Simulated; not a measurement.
System: H, space group P4/mmm.

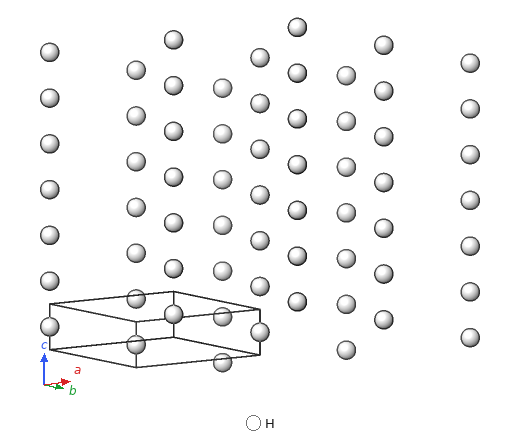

The structure (hydrogen white). 2×2×7 cells are drawn. Some periodic images of atoms are drawn too.

```xyz
1
Lattice="3.2311 0.0000 0.0000 0.0000 3.2311 0.0000 0.0000 0.0000 0.9892" Properties=species:S:1:pos:R:3 pbc="T T T"
H     0.0000    0.0000    0.4946
```

Computed with an electronic-structure code: DFT PBEsol, scalar-relativistic, plane waves, norm-conserving pseudopotentials. Settings: cutoff 979.61 eV, 8×8×26 k-mesh, Gaussian occupations, smearing width 0.01 eV, band mesh 12×12×34, PAW set nc.

Question: Give the electronic bands at this level of theory.

The cell holds 1 valence electrons, an odd number, so without spin polarisation at least one band is left partly filled and the system must be a metal. Of the bands kept, 1 crosses the Fermi level on this path.

The electronic bands at the labelled points (eV, zero at the Fermi level of the run; # counts the bands kept):

```
    point      #1     #2     #3
        Γ  -10.00   6.30  10.81
        X   -9.49   2.72  11.05
        M   -9.08   5.06   5.06
        Γ  -10.00   6.30  10.81
        Z   24.22  31.92  43.50
        R   24.48  32.90  41.03
        A   24.69  33.69  43.32
        Z   24.22  31.92  43.50
jump to X   -9.49   2.72  11.05
        R   24.48  32.90  41.03
jump to M   -9.08   5.06   5.06
        A   24.69  33.69  43.32
```

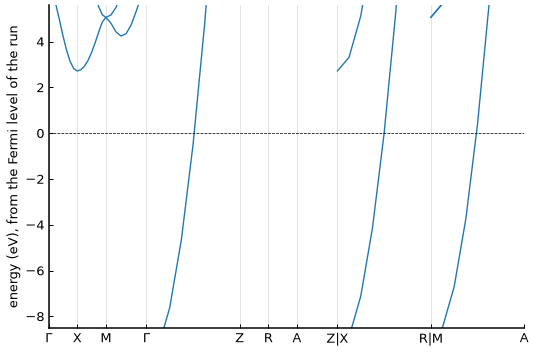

Electronic bands along the path.

Wall times in the study that this comes from, which may hold more runs than are used here (PBEsol, H, 1 atom, cutoff 979.6 eV), all on 4 threads of Intel Xeon at 2.50GHz (Skylake/Cascade Lake), shared host:

| run | k-mesh | dense mesh | wall time |
| --- | --- | --- | --- |
| SCF | 6×6×18 | – | 1.8 s |
| cell relaxation | 10×10×26 | – | 68 s |
| cell relaxation | 8×8×26 | – | 14 s |
| SCF, dense-mesh levels and bands, from a saved state | 8×8×26 | 12×12×34 | 10 s |

Each time is that of one step. Some steps read the files of earlier runs, which need not all be listed here.

[Launcher and loader lines and one remark on files are left out of these logs.]

[Logs are printed without paths, hosts, clocks, repeated set-up lines and the standing remarks that a program may print on its own settings, such as how far it seeks lower states.]

[Hosts, paths, dates, database ids (printed as entryN), source tags and the programs' standing remarks are cut or masked in the printed files.]
